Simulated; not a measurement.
## Te2Mo: band edges, effective masses and transport

How do electrons and holes move in Te2Mo? Find the band edges, their curvature and the transport coefficients against doping.

Calculated with an electronic-structure code; DFT LDA, scalar-relativistic, plane waves, PAW; PAW set soft_1.

## (1) The structure

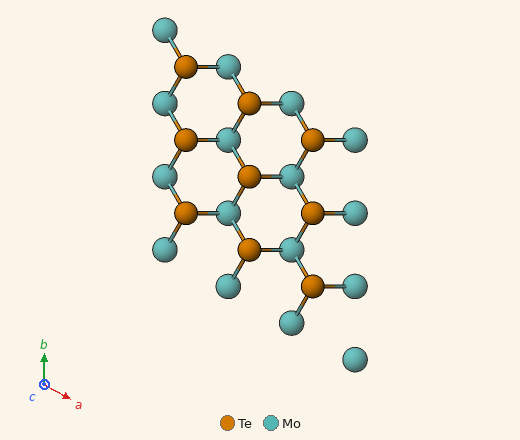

Start, viewed from above; tellurium orange, molybdenum teal. 3×3×1 cells are drawn. Bonds to atoms that aren't drawn are left out. Some periodic images of atoms are drawn too.

## (2) A first look on a coarse mesh

A cheap first run: it tells metal from semiconductor and sets the mesh and the occupations of what follows.

Input file input.yaml:

```yaml
crystal:
  lattice:
    - [3.560233, 0.0, 0.0]
    - [-1.780116, 3.083252, 0.0]
    - [0.0, 0.0, 17.524058]
  atoms:
    - { symbol: Te, position: [0.333333, 0.666667, 0.897855] }
    - { symbol: Te, position: [0.333333, 0.666667, 0.102145] }
    - { symbol: Mo, position: [0.0, 0.0, 0.0] }
kpoints:
  mp_grid: { grid: [6, 6, 1] }
hamiltonian:
  xc: lda
  pseudopotentials: { kind: paw, paw: { folder: soft_1 }, xc_functional: pbe }
scf:
  occupations: { method: gaussian, width: 0.1 }
output:
  forces: true
  stress: true
  eigenvalues: true
```

Command:

```sh
dft run input.yaml --threads 4 --pin off --max-ram 10240MiB --backend cpu --events-out ev --progress --plain --runs-dir out
```

Numbers of over 12 decimals in the logs are rounded to 6 here.

The program printed:

```text
Warning: the atoms were moved onto the symmetric positions of the space group found under crystal.symmetry.tolerance 1.0e-5 (fractional; no operation is sought that the atoms, as they stand in a round, miss by more than twice it, and no atom is moved by as much as it), and the run uses the moved positions. Before a round's move an operation carried an atom to 2.37e-6 Å from where it should land, the largest such dist [...]
Engine: dft, aarch64-unknown-linux-gnu
Pseudopotentials: kind: paw
Pseudopotential: Te, paw, valence charge 16, recommended cutoff 420 eV (normal), soft_1/Te.paw
Pseudopotential: Mo, paw, valence charge 14, recommended cutoff 420 eV (normal), soft_1/Mo.paw
Functional definition: SPW92
  exchange = slater_x
  correlation = pw_c
Crystal: 3 atoms, lattice volume = 192.363 Å³
Basis set: ecut = 420 eV, 3701 PW (Γ)
Bands: 28, of which v1, the nominal top of the filled ones, is band 23 counted from 1 (22 counted from 0)
Symmetry: 12 space group operations
Space group: P-6m2 (ITA 187), of the structure as read, at distance tolerance 5.8e-5 Å
k-points: 7 of 36 (time reversal used)
Non-local potential: Te, projectors of the file, l = 0: 2, l = 1: 2, l = 2: 2, l = 3: 1
Non-local potential: Mo, projectors of the file, l = 0: 3, l = 1: 2, l = 2: 2, l = 3: 1
PAW form: soft (Blöchl's): semilocal exchange-correlation on the pseudo side does not see the compensation charge
PAW frozen core: Te, regenerated for the run's functional, and the local potential with it (the file was generated under x = pbe(κ = 0.804, μ = 0.219515), c = pbe(β = 0.066725))
PAW frozen core: Mo, regenerated for the run's functional, and the local potential with it (the file was generated under x = pbe(κ = 0.804, μ = 0.219515), c = pbe(β = 0.066725))
PAW one-centre angular grid: Te, 590 points (default); XC on 64 Gauss nodes
PAW one-centre angular grid: Mo, 590 points (default); XC on 64 Gauss nodes
Initial density: superposition of atomic densities (neutral atoms: chi_scale 0, normalization atom)
Initial wavefunctions: pseudopotential atomic-orbital guess
Functional: x = slater, c = lda
SCF iter   1: F=—  HF=-18498.883171 eV  |F-HF|=—  |Δ(HF+E_count)|=         —  Δρ=3.28e-2  dr2=2.89e0  ethr=3.10e-3  ⟨swp⟩=9.6  Hψ=1011  notcnv=0
preconditioner: auto → Resta (q_TF=auto, 2.149 Å⁻¹)  ε∞=3.2  [insulator: Δε(μ)=1.067 eV  Ē_g=7.634 eV  σ=0.100 eV  W_gap=1.00  n_scr=28 (ndim 8)  ℏωp=11.4 eV  f_vac=0.575  D(μ)=0.00/eV (n_scr^D=0)  ε∞_Penn≈3.2  vacuum switching on, ρ_ref=4.2e-3 e/Å³]
SCF iter   2: F=—  HF=-18498.399642 eV  |F-HF|=—  |Δ(HF+E_count)|=   4.84e-1  Δρ=1.80e-2  dr2=2.45e0  ethr=3.10e-3  ⟨swp⟩=3.0  Hψ=392  notcnv=0  defer=7
SCF iter   3: F=—  HF=-18498.148477 eV  |F-HF|=—  |Δ(HF+E_count)|=   2.51e-1  Δρ=1.09e-2  dr2=2.87e-1  ethr=3.10e-3  ⟨swp⟩=2.9  Hψ=287  notcnv=0
automatic band count: iteration 3 solves 27 bands in place of 28: the levels show a gap, and the empty bands left out lie too high to hold charge; the band table lists the bands solved (type scf.n_extra_bands for more)
SCF iter   4: F=—  HF=-18498.085298 eV  |F-HF|=—  |Δ(HF+E_count)|=   6.32e-2  Δρ=3.14e-3  dr2=1.93e-2  ethr=6.23e-4  ⟨swp⟩=2.0  Hψ=290  notcnv=0
SCF iter   5: F=—  HF=-18498.080073 eV  |F-HF|=—  |Δ(HF+E_count)|=   5.23e-3  Δρ=6.34e-4  dr2=1.02e-3  ethr=4.19e-5  ⟨swp⟩=2.0  Hψ=251  notcnv=0
SCF iter   6: F=—  HF=-18498.079981 eV  |F-HF|=—  |Δ(HF+E_count)|=   9.28e-5  Δρ=1.00e-4  dr2=6.37e-5  ethr=2.22e-6  ⟨swp⟩=2.0  Hψ=250  notcnv=0
SCF iter   7: F=—  HF=-18498.080014 eV  |F-HF|=—  |Δ(HF+E_count)|=   3.35e-5  Δρ=3.32e-5  dr2=4.31e-6  ethr=1.39e-7  ⟨swp⟩=2.0  Hψ=249  notcnv=0
SCF iter   8: F=—  HF=-18498.080015 eV  |F-HF|=—  |Δ(HF+E_count)|=   8.57e-7  Δρ=9.20e-6  dr2=3.45e-7  ethr=9.36e-9  ⟨swp⟩=2.6  Hψ=332  notcnv=0
SCF iter   9: F=-18498.080015 eV  HF=-18498.080015 eV  |F-HF|=2.47e-10  |Δ(HF+E_count)|=   6.00e-8  Δρ=1.91e-6  dr2=1.45e-8  ethr=2.17e-10  ⟨swp⟩=7.6  Hψ=921  notcnv=0
SCF 1 converged in 9 iterations: F = -18498.080015 eV  dr2 = 1.45e-8
  greatest PAW one-centre occupation: 0.999 electrons in one spin orbital (limit 2), on the Te atom at site 0 (counted from 0), in its partial waves of l = 2
SCF converged after 9 iterations
Free energy (F): -18498.080015 eV
Harris-Foulkes:  -18498.080015 eV  (|F-HF|=2.47e-10)
Internal energy: -18498.080015 eV  (E = F + TS)
E sigma→0 (E₀):  -18498.080015 eV
Fermi energy:    2.020047 eV
--- Per-component energies (eV) ---
  E_band       = -1063.009201
  E_kinetic    = 769.306624
  E_local      = -28001.990024  (includes V_loc(G=0)·N_el)
  E_nonlocal   = 298.685399
  E_hartree    = 13628.780473
  E_xc         = -418.515485
  E_vxc        = -423.640400  (∫ρ·V_xc dr)
  E_paw        = -12139.375081  (= ΣΔE_a)
  E_vpaw       = -962.916646  (= ΣTr[D̂ρ^β])
  E_aug_tail   = 0.000192  (compensation charges beyond the density's cutoff)
  E_ewald      = 7363.197786
  E_core_change = 1.830100  (= ΣΔE_core)
  E_smearing   = -0.000000  (= −TS)
  E_closure    = 0.000000  (closes the sum)
  Σ components = -18498.080015   (vs F -18498.080015, Δ=0.00e0)
--- Forces (eV/Å), atoms counted from 1 ---
  atom   1  Te     0.00000000    -0.00000000     0.41746033
  atom   2  Te     0.00000000    -0.00000000    -0.41746033
  atom   3  Mo    -0.00000000     0.00000000     0.00000000
  max |Σ_I F_I| component: 5.55e-17 eV/Å
--- Stress (GPa, compression-positive) ---
       -2.058406      -0.000000       0.000000
       -0.000000      -2.058406       0.000000
        0.000000       0.000000      -1.244802
  P = ⅓ Tr σ = -1.7872 GPa (-17.872 kbar)
--- Band table (eV; the first three rows and the last of 7) ---
  k-point 0: bands = [... 19 lower, -0.1175, 0.6061, 0.6061, 1.1223, 4.5461, 4.5461, 4.8326, 4.8326]
  k-point 1: bands = [... 19 lower, 0.1129, 0.1729, 0.7364, 1.0151, 3.4773, 3.6696, 4.1666, 4.8240]
  k-point 2: bands = [... 19 lower, -0.5043, 0.1490, 0.5875, 0.7824, 3.0043, 3.2346, 4.1550, 5.1265]
  k-point 6: bands = [... 19 lower, -1.3823, -1.3443, -0.1490, 1.4991, 2.5410, 3.4534, 4.0252, 5.5350]
```

Wall time 1 s (4 threads of Arm Neoverse V1, shared host); peak memory 0.4 GiB; 3.4 s of CPU time.

In the SCF lines HF is the Harris–Foulkes energy and dr2 the Hartree energy of the density residual, in eV; the loop may stop once dr2 is under the threshold and the program's other checks hold. Hψ counts applications of the Hamiltonian.

A gap read on the k-mesh alone can miss the band edges.

Numbers from this step:

```yaml
free_energy: -18498.0800 eV
pressure: -1.787 GPa
energy_per_atom: -6166.0267 eV
volume_per_atom: 64.12 Å³/atom
vbm_k: 0.3333, 0.3333, 0
cbm_k: 0.3333, 0.3333, 0
gap_on_the_ground_state_mesh: 1.042 eV
direct_gap_on_the_ground_state_mesh: 1.042 eV
```

Force by atom:

| atom | x (eV/Å) | y (eV/Å) | z (eV/Å) | size |
| --- | --- | --- | --- | --- |
| Te1 | 0.000 | 0.000 | 0.417 | 0.417 |
| Te2 | 0.000 | 0.000 | -0.417 | 0.417 |
| Mo3 | 0.000 | 0.000 | 0.000 | 0.000 |

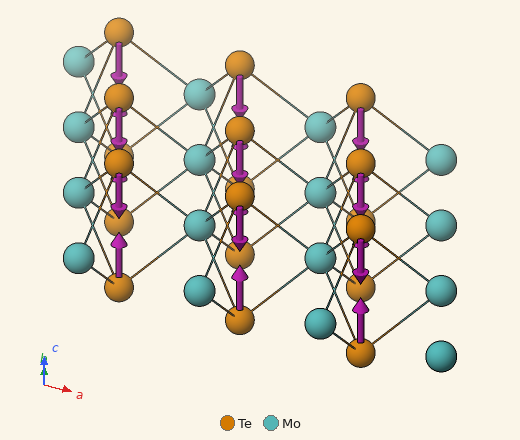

Force as arrows, the longest 0.417 eV/Å. Bonds to atoms that aren't drawn are left out. 3×3×1 cells are drawn. Some periodic images of atoms are drawn too.

The cell starts stretched (-1.8 GPa), and the mesh shows a gap of 1.04 eV.

## (3) Relaxing the structure

Gaps and masses hang on the geometry, which is therefore relaxed at this level first.

input.yaml, the sections that differ from step 2:

```yaml
kpoints:
  mp_grid: { grid: [9, 9, 2] }
scf:
  occupations: { method: gaussian, width: 0.02 }
relax:
  adjacent_minimum: "off"
  f_tol: 0.005
  max_steps: 80
  cell: { stress_tol: 0.05 }
# crystal, hamiltonian, output: as in step 2
```

The program printed:

```text
[...]
Crystal: 3 atoms, lattice volume = 192.363 Å³
Basis set: ecut = 420 eV, 3701 PW (Γ)
Bands: 28, of which v1, the nominal top of the filled ones, is band 23 counted from 1 (22 counted from 0)
Symmetry: 12 space group operations
[...]
k-points: 24 of 162 (time reversal used)
[...]
SCF iter   1: F=—  HF=-18498.885798 eV  |F-HF|=—  |Δ(HF+E_count)|=         —  Δρ=3.28e-2  dr2=2.89e0  ethr=3.10e-3  ⟨swp⟩=10.6  Hψ=3666  notcnv=0
[...]
SCF iter   9: F=-18498.081994 eV  HF=-18498.081994 eV  |F-HF|=2.36e-10  |Δ(HF+E_count)|=   7.48e-8  Δρ=1.81e-6  dr2=1.53e-8  ethr=2.17e-10  ⟨swp⟩=13.4  Hψ=3397  notcnv=0
SCF 1 converged in 9 iterations: F = -18498.081994 eV  dr2 = 1.53e-8
[...]
relax step   1: F+E_penalty+E_count = -18498.08199364 eV  Δ(F+E_penalty+E_count) = +0.000e0 eV  max|allowed force component| = 4.225e-1 eV/Å  Δτ_max = 0.0000 Å  P = -1.789 GPa  Ω = 192.363 Å³  (9 SCF iters, dr2 threshold 1.00e-7 eV, accepted)
Crystal: 3 atoms, lattice volume = 176.304 Å³
Basis set: ecut = 420 eV, 3419 PW (Γ)
[...]
iter 1 solved again at ethr=4.01e-4 eV; its pass at ethr=3.10e-3 eV (dr2=1.84e-1 eV) is discarded
[...]
SCF iter   9: F=-18498.058803 eV  HF=-18498.058803 eV  |F-HF|=1.82e-10  |Δ(HF+E_count)|=  9.46e-11  Δρ=3.23e-7  dr2=4.30e-10  ethr=6.40e-12  ⟨swp⟩=1.0  Hψ=1951  notcnv=0
SCF 2 converged in 9 iterations: F = -18498.058803 eV  dr2 = 4.30e-10
relax step   2: F+E_penalty+E_count = -18498.05880348 eV  Δ(F+E_penalty+E_count) = +2.319e-2 eV  max|allowed force component| = 1.058e0 eV/Å  Δτ_max = 0.0376 Å  P = +2.815 GPa  Ω = 176.304 Å³  energy of the carried Pulay correction = +1.852e-3 eV  (9 SCF iters, dr2 threshold 3.00e-7 eV, rejected (line search))
Crystal: 3 atoms, lattice volume = 184.601 Å³
Basis set: ecut = 420 eV, 3581 PW (Γ)
[...]
SCF iter  10: F=-18498.143493 eV  HF=-18498.143493 eV  |F-HF|=0.00e0  |Δ(HF+E_count)|=    0.00e0  Δρ=3.54e-8  dr2=3.61e-12  ethr=1.00e-12  ⟨swp⟩=11.0  Hψ=3924  notcnv=0
SCF 3 converged in 10 iterations: F = -18498.143493 eV  dr2 = 3.61e-12
[...]
relax step   3: F+E_penalty+E_count = -18498.14349270 eV  Δ(F+E_penalty+E_count) = -6.150e-2 eV  max|allowed force component| = 1.447e-1 eV/Å  Δτ_max = 0.0069 Å  P = -0.523 GPa  Ω = 184.601 Å³  energy of the carried Pulay correction = +8.618e-4 eV  (10 SCF iters, accepted)
[...]
relax step   4: F+E_penalty+E_count = -18498.14792027 eV  Δ(F+E_penalty+E_count) = -4.428e-3 eV  max|allowed force component| = 7.761e-3 eV/Å  Δτ_max = 0.0022 Å  P = +0.017 GPa  Ω = 182.358 Å³  energy of the carried Pulay correction = +1.122e-3 eV  (5 SCF iters, dr2 threshold 3.00e-7 eV, accepted)
[...]
relax step   5: F+E_penalty+E_count = -18498.14792347 eV  Δ(F+E_penalty+E_count) = -3.204e-6 eV  max|allowed force component| = 4.680e-3 eV/Å  Δτ_max = 0.0008 Å  P = -0.004 GPa  Ω = 182.349 Å³  energy of the carried Pulay correction = +1.123e-3 eV  (6 SCF iters, dr2 threshold 3.76e-9 eV, accepted)
[...]
SCF iter   7: F=-18498.146839 eV  HF=-18498.146839 eV  |F-HF|=3.64e-12  |Δ(HF+E_count)|=  1.09e-11  Δρ=3.25e-8  dr2=3.94e-12  ethr=1.00e-12  ⟨swp⟩=8.2  Hψ=3549  notcnv=0
SCF 6 converged in 7 iterations: F = -18498.146839 eV  dr2 = 3.94e-12
relax step   6: F+E_penalty+E_count = -18498.14683871 eV  Δ(F+E_penalty+E_count) = +1.085e-3 eV  max|allowed force component| = 4.414e-3 eV/Å  Δτ_max = 0.0000 Å  P = -0.005 GPa  Ω = 182.349 Å³  stress off target by 1.41e-2 GPa  SCF on the basis re-selected at this cell (its energy is not comparable with the rows above)  (7 SCF iters)
basis re-selected at this cell: Δ(F+E_penalty+E_count) = +1.085e-3 eV, ΔP = -0.002 GPa vs the last step (what re-selecting the basis moved, of the pressure what is left beyond the Pulay correction that the steps carried, after the strain that the cell walked since its last selection, with what the two solves' SCF thresholds leave and, on support functions, any second-order correction that the steps lacked; it is no m [...]
SCF converged after 7 iterations
Free energy (F): -18498.146839 eV
[...]
Internal energy: -18498.146839 eV  (E = F + TS)
E sigma→0 (E₀):  -18498.146839 eV
Fermi energy:    2.519367 eV
[...]
--- Forces (eV/Å), atoms counted from 1 ---
  atom   1  Te     0.00000000    -0.00000000     0.00441380
  atom   2  Te     0.00000000    -0.00000000    -0.00441380
  atom   3  Mo    -0.00000000     0.00000000     0.00000000
  max |Σ_I F_I| component: 1.85e-17 eV/Å
--- Stress (GPa, compression-positive) ---
       -0.000908       0.000000      -0.000000
        0.000000      -0.000908       0.000000
       -0.000000       0.000000      -0.014085
  P = ⅓ Tr σ = -0.0053 GPa (-0.053 kbar)
--- Band table (eV; the first three rows and the last of 24) ---
  k-point 0: bands = [... 19 lower, 0.2555, 1.0808, 1.0808, 1.3090, 5.2571, 5.2571, 5.5649, 5.5649, ... 1 higher]
  k-point 1: bands = [... 19 lower, 0.2555, 1.0808, 1.0808, 1.3090, 5.2571, 5.2571, 5.5649, 5.5649, ... 1 higher]
  k-point 2: bands = [... 19 lower, 0.4088, 0.8504, 1.1749, 1.3058, 4.5940, 4.6029, 5.1810, 5.3949, ... 1 higher]
  k-point 23: bands = [... 19 lower, -1.1658, -1.0233, 0.1287, 1.8991, 3.1396, 3.7786, 4.6526, 6.2782, ... 1 higher]
--- Relaxed structure (5 steps of the walk, 4 accepted, 1 SCFs on fresh bases) ---
  F+E_penalty+E_count = -18498.14683871 eV   max|allowed force component| = 4.414e-3 eV/Å   (the final SCF, on the basis selected at the relaxed cell)
  cell:  # Å, volume = 182.3491 Å³
    - [3.466637, -2.8108608536004514e-7, 0.0]
    - [-1.733318, 3.002196, 0.0]
    - [0.0, 0.0, 17.520891]
  atoms:
    - { symbol: Te, position: [0.333333, 0.666667, 0.897543] }
    - { symbol: Te, position: [0.333333, 0.666667, 0.102457] }
    - { symbol: Mo, position: [3.700745180069162e-17, 3.289547741868642e-17, 0.0] }
```

It took 20 s on 4 threads; peak memory 0.51 GiB; 75 s of CPU time.

The steps of the relaxation:

| step | energy less that of the first step (eV) | largest force component (eV/Å) | pressure (GPa) | volume (Å³) |
| --- | --- | --- | --- | --- |
| 1 | 0.0000 | 0.4225 | -1.79 | 192.36 |
| 2 | 0.0232 | 1.0581 | 2.82 | 176.30 |
| 3 | -0.0615 | 0.1447 | -0.52 | 184.60 |
| 4 | -0.0659 | 0.0078 | 0.02 | 182.36 |
| 5 | -0.0659 | 0.0047 | 0.00 | 182.35 |
| 6* | -0.0648 | 0.0044 | -0.01 | 182.35 |

Relaxation steps marked * repeat the geometry before them on a plane-wave basis chosen anew for their cell, so energy and pressure can jump there. Relaxation step 2 was tried and not accepted.

Forces are held to the 12 operations that the run works with; a distortion that breaks them can't arise in this run.

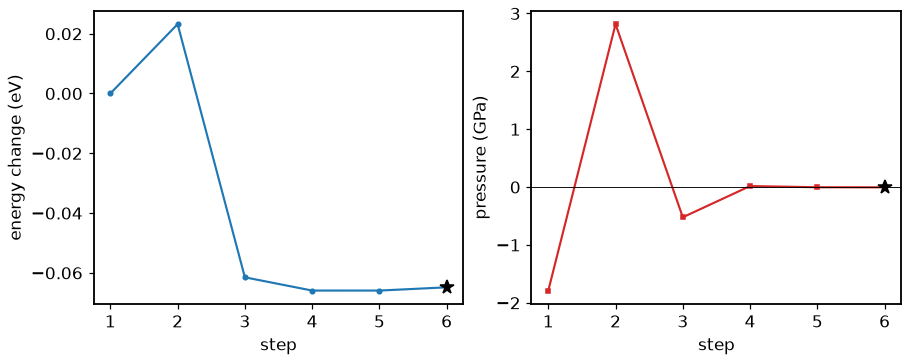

Energy and pressure along the relaxation. Stars mark steps on a basis chosen anew.

| conventional cell, symmetrised | before | after | change |
| --- | --- | --- | --- |
| a (Å) | 3.560 | 3.467 | -2.6 % |
| b (Å) | 3.560 | 3.467 | -2.6 % |

Final coordinates:

```cif
data_structure
_symmetry_space_group_name_H-M 'P 1'
_symmetry_Int_Tables_number 1
_cell_length_a 3.4666
_cell_length_b 3.4666
_cell_length_c 17.5209
_cell_angle_alpha 90.000
_cell_angle_beta 90.000
_cell_angle_gamma 120.000
_cell_volume 182.35
loop_
_atom_site_label
_atom_site_type_symbol
_atom_site_fract_x
_atom_site_fract_y
_atom_site_fract_z
_atom_site_occupancy
Te1 Te 0.33333 0.66667 0.89754 1
Te2 Te 0.33333 0.66667 0.10246 1
Mo3 Mo 0.00000 0.00000 0.00000 1
```

This step gave:

```yaml
free_energy: -18498.1468 eV
pressure: -0.005300 GPa
energy_per_atom: -6166.0489 eV
volume_per_atom: 60.78 Å³/atom
vbm_k: 0.3333, 0.3333, -0.5
gap_on_the_ground_state_mesh: 1.240 eV
direct_gap_on_the_ground_state_mesh: 1.240 eV
```

The relaxation ends with a largest force component of 0.0044 eV/Å.

## (4) Tight relaxation

The runs that follow take small differences, which need a base closer to rest than an ordinary relaxation gives.

input.yaml, the sections that differ from step 3:

```yaml
crystal:
  lattice:
    - [3.4666370648, -2.811e-07, 0.0]
    - [-1.733318289, 3.0021959043, 0.0]
    - [0.0, 0.0, 17.5208912024]
  atoms:
    - { symbol: Te, position: [0.3333333333, 0.6666666667, 0.8975434991] }
    - { symbol: Te, position: [0.3333333333, 0.6666666667, 0.1024565009] }
    - { symbol: Mo, position: [0.0, 0.0, 0.0] }
scf:
  occupations: { method: fixed }
relax:
  adjacent_minimum: "off"
  f_tol: 0.001
  max_steps: 60
  cell: { stress_tol: 0.01 }
# kpoints, hamiltonian, output: as in step 3
```

The program printed:

```text
[...]
Crystal: 3 atoms, lattice volume = 182.349 Å³
Basis set: ecut = 420 eV, 3533 PW (Γ)
Bands: 28, of which v1, the nominal top of the filled ones, is band 23 counted from 1 (22 counted from 0)
Symmetry: 12 space group operations
[...]
k-points: 24 of 162 (time reversal used)
[...]
--- Relaxed structure (3 steps of the walk, 2 accepted, 1 SCFs on fresh bases) ---
[...]
cell:  # Å, volume = 182.3701 Å³
    - [3.466867, -2.810957390733038e-7, 0.0]
    - [-1.733434, 3.002395, 0.0]
    - [0.0, 0.0, 17.520578]
  atoms:
    - { symbol: Te, position: [0.333333, 0.666667, 0.897564] }
    - { symbol: Te, position: [0.333333, 0.666667, 0.102436] }
    - { symbol: Mo, position: [0, -2.8783559898885975e-17, 0.0] }
[key lines of the parts left out:]
SCF converged after 10 iterations
Free energy (F): -18498.146841 eV
Fermi energy:    1.897614 eV
P = ⅓ Tr σ = -0.0001 GPa (-0.001 kbar)
```

Elapsed: 14 s, on 4 threads; peak memory 0.49 GiB; 54 s of CPU time.

Little changed from the start: no atom moved by 0.005 Å and no cell edge by 0.1 %.

This step gave:

```
pressure        : -6.96e-5 GPa
volume per atom : 60.79 Å³/atom
```

[end of part 1 of 3]

[Launcher and loader lines and one remark on files are left out of these logs.]

[Logs are printed without paths, hosts, clocks, repeated set-up lines and the standing remarks that a program may print on its own settings, such as how far it seeks lower states.]

[Hosts, paths, dates, database ids (printed as entryN), source tags and the programs' standing remarks are cut or masked in the printed files.]
